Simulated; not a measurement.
Consider ZrOs (Pm-3m), space group Pm-3m.

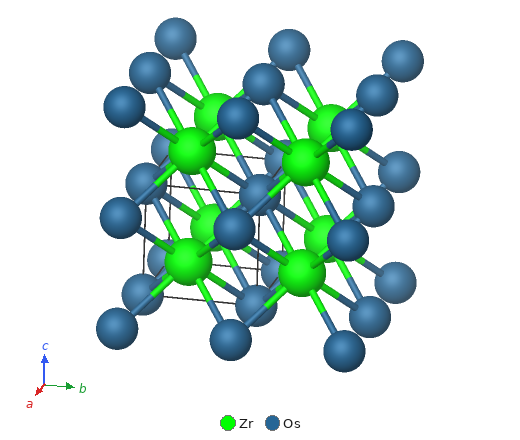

The structure (zirconium green, osmium blue). 2×2×2 cells are drawn. Some periodic images of atoms are drawn too.

```cif
data_structure
_symmetry_space_group_name_H-M 'P 1'
_symmetry_Int_Tables_number 1
_cell_length_a 3.2794
_cell_length_b 3.2794
_cell_length_c 3.2794
_cell_angle_alpha 90.000
_cell_angle_beta 90.000
_cell_angle_gamma 90.000
_cell_volume 35.27
loop_
_atom_site_label
_atom_site_type_symbol
_atom_site_fract_x
_atom_site_fract_y
_atom_site_fract_z
_atom_site_occupancy
Zr1 Zr 0.50000 0.50000 0.50000 1
Os2 Os 0.00000 0.00000 0.00000 1
```

Method: DFT PBEsol, scalar-relativistic, plane waves, PAW; PAW set soft_1. Settings: cutoff 420 eV, 16×16×16 k-mesh, 4×4×4 q-mesh, Methfessel-Paxton occupations, smearing width 0.2 eV, volume 1.03 of the rest volume, PAW set soft 1. With no gap, or one that is small against the smearing, the frequencies hang on the k mesh and the smearing, most of all near Kohn anomalies. Spin-orbit coupling is left out, which can matter for the heavy elements here. The PAW files were made for PBE and serve the other functionals too.

Patterns of degenerate modes are one choice out of their space.

**Question.** Predict the vibrational modes at Γ.

2 atoms give 6 modes, of which three are translations at zero and 3 are optical. In the optical mode the centre of mass rests, so Zr takes the share M(Os)/(M(Zr) + M(Os)) = 68 % of the kinetic energy. The highest mode in this list at Γ, 172.3 cm⁻¹, has its largest share on Zr (68 % of the kinetic energy).

Modes at Γ, with each element's share of the kinetic energy:

| mode | frequency (cm⁻¹) | symmetry | Zr % | Os % |
| --- | --- | --- | --- | --- |
| 1 | 0.0 | acoustic | 32 | 68 |
| 2 | 0.0 | acoustic | 32 | 68 |
| 3 | 0.0 | acoustic | 32 | 68 |
| 4 | 172.3 | T1u | 68 | 32 |
| 5 | 172.3 | T1u | 68 | 32 |
| 6 | 172.3 | T1u | 68 | 32 |

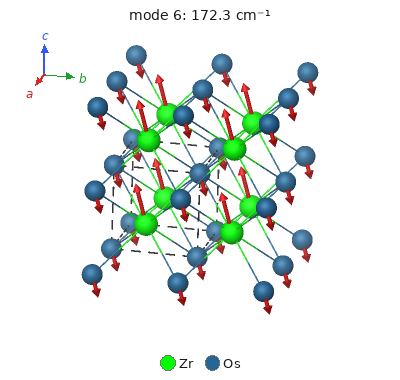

Displacement patterns of mode 6 at Γ; arrows are exaggerated. 2×2×2 cells are drawn.

Run time: 17 min on 4 threads of Arm Neoverse N1, shared host (DFPT phonons, PBEsol, ZrOs, 2 atoms, k-mesh 16×16×16, cutoff 420 eV, q-mesh 4×4×4).

[Logs are printed without paths, hosts, clocks, repeated set-up lines and the standing remarks that a program may print on its own settings, such as how far it seeks lower states.]

[Hosts, paths, dates, database ids (printed as entryN), source tags and the programs' standing remarks are cut or masked in the printed files.]
